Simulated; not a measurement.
# Thermal expansion of LiBr

LiBr (space group Fm3̄m, No. 225), with a = 5.310 Å. Computed with LDA phonons in the quasi-harmonic approximation.

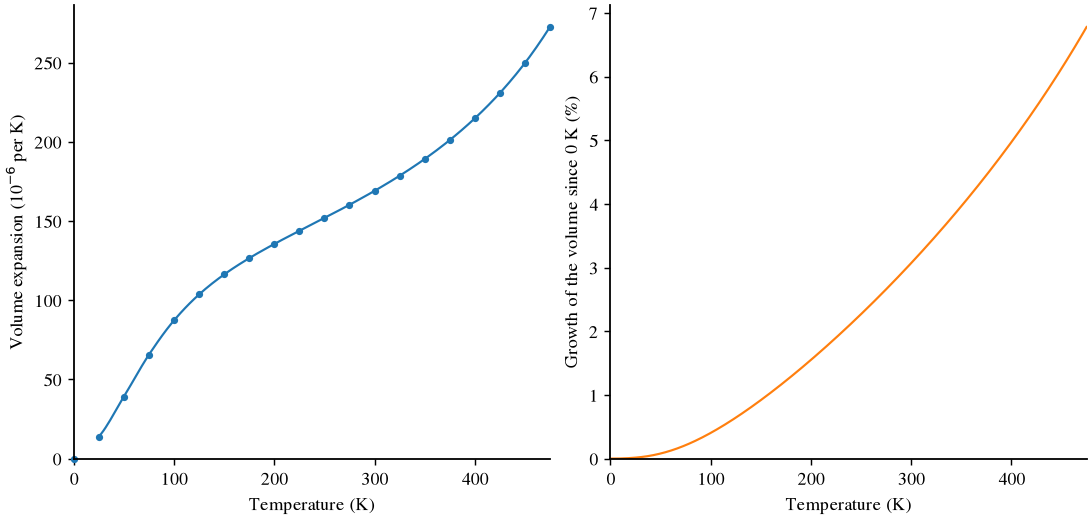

At 300 K the volume grows by 169.0 × 10⁻⁶ per kelvin, which is 56.3 × 10⁻⁶ for a length. From 0 to 475 K the volume grows by 6.78 % in all. These are quasi-harmonic values: phonons at several volumes, no other anharmonic effects.

Wall times in the study that this comes from, which may hold more runs than are used here (unnamed code, LDA, LiBr, 2 atoms), all on 4 threads of Arm Neoverse V2, shared host:

| run | k-mesh | cutoff | q-mesh | runs | wall time |
| --- | --- | --- | --- | --- | --- |
| SCF | 6×6×6 | 420 eV | – | 1 | 0.26 s |
| cell relaxation | 8×8×8 | 420 eV | – | 3 | 0.57 to 0.86 s each |
| cell relaxation | 8×8×8 | 550 eV | – | 1 | 0.68 s |
| DFPT phonons and thermal expansion | 8×8×8 | 550 eV | 4×4×4 | 1 | 5 min |
